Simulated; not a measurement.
Single-point calculation, with input and output: H2O

- system: H2O
- method: RKS PBE-QIDH (frozen core)/def2-TZVPP

The geometry comes from this level: PBE0-D4/def2-TZVP.

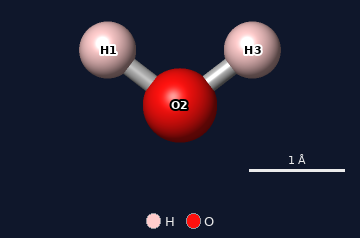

**Figure 1.** The input geometry (ball-and-stick view, seen at a tilt; atoms are numbered from 1 in the order of the input). Bond lengths as drawn: H–O 0.96 Å.

### The input
```yaml
crystal:
  periodic: [false, false, false]
  atoms:
    - {symbol: H, position_ang: [0.974764, 0.534605, 0.354015]}
    - {symbol: O, position_ang: [0.439423, 1.174449, -0.120115]}
    - {symbol: H, position_ang: [0.234051, 1.854454, 0.525030]}
basis:
  gaussian: {orbitals: def2-TZVPP}
hamiltonian: {xc: {name: PBE-QIDH}}
```

Command:
```bash
dft run in.yaml --threads 4 --pin off --events-out ev --progress --plain --max-ram 9574MiB
```

### What the program printed
```
Functional definition: PBE-QIDH
  name "PBE-QIDH"
  cite "Brémond, Sancho-García, Pérez-Jiménez & Adamo, J. Chem. Phys. 141, 031101 (2014) doi:10.1063/1.4890314"
  cite "Perdew, Burke & Ernzerhof, Phys. Rev. Lett. 77, 3865 (1996) doi:10.1103/PhysRevLett.77.3865"
  parameter a = 3^(-1/3)
  parameter c = 1/3
  exchange = (1 - a)*pbe_x + a*exact_x
  correlation = (1 - c)*pbe_c + c*(mp2_os + mp2_ss)
361 factors; integrals over basis functions are off by at most 7.6e-4 eV
mean field evaluation 1: about -2073.2590 eV, gradient 3.8e1 eV
mean field evaluation 2: about -2073.2588 eV, gradient 3.8e1 eV
mean field evaluation 4: about -2075.5818 eV, gradient 8.9e-1 eV
mean field evaluation 8: about -2075.5844 eV, gradient 6.0e-3 eV
mean field evaluation 16: about -2075.5844 eV, gradient 2.2e-6 eV
mean field -2075.58435361 eV, -76.2763181135 hartree, gradient 2.2e-6 eV, S^2 0.000000; 0 other end points of the search recorded, 0 dependent functions left out
1 core orbitals not correlated: weight in the atoms' cores, before any rotation towards them, 1.000 or more for the frozen orbitals, at most 0.000 for the correlated occupied ones
reference -2075.58435910 eV, -76.2763183153 hartree; 4, 4 occupied and 54, 54 virtual orbitals, 361 factors
second order -7.85899013 eV of doubles, -0.00000000 eV of singles
Total energy: -2078.20402248 eV, -76.3725891688 hartree
```

### Results in brief

- outcome: converged
- total energy: −2078.2040 eV
- mean-field energy: −2075.5844 eV
- SCF solution under orbital rotations: stable
- hardware: 4 threads of Arm Neoverse V2, 23 GiB of memory available, shared host
- peak memory: 0.44 GiB

The run behind this (3 atoms in its input) took 0.2 s on 4 threads of Arm Neoverse V2. The machine was shared, so the time is rough. The program was a development build.
